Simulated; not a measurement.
# Relaxation around Cl on the O site in KTaO₃

Cl on the O site in KTaO₃, a crystal with space group Pm3̄m: neutral, in a supercell of 60 atoms whose total spin moment was set to 1 μB. The atoms were relaxed with LDA.

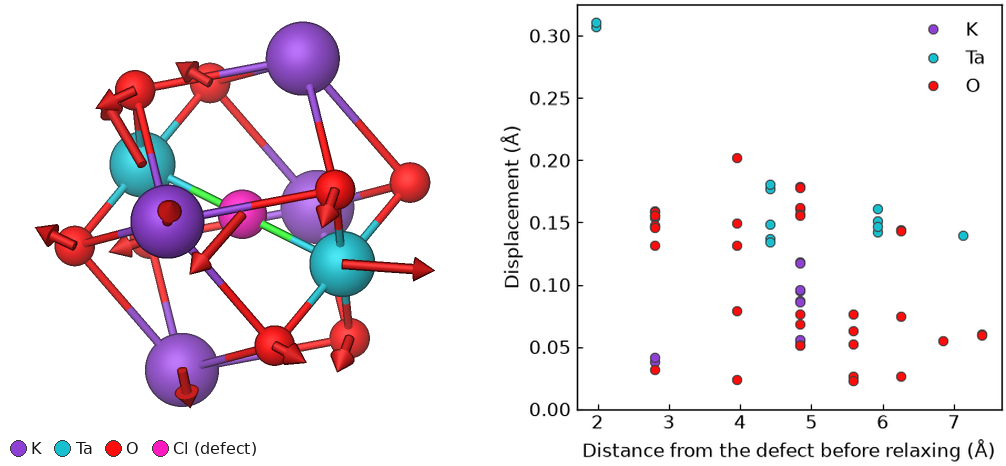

Left: the surroundings of the defect before relaxing, with arrows 5 times as long as the displacements. Right: how far each other atom moves.

The nearest neighbours of the Cl atom are two Ta. Their distance from it grows from 1.98 to 2.29 Å on average. Cl itself leaves the site's centre by 0.29 Å. The largest displacement of another atom is 0.31 Å; beyond 4.0 Å, half the shortest distance between a defect and its periodic image, no atom moves by more than 0.21 Å.

The run (relaxation of atoms, LDA, spin-polarised, K12Ta12ClO35, 60 atoms, k-mesh 1×1×1, cutoff 420 eV) took 2.7 min on 4 threads of Arm Neoverse V2, shared host.
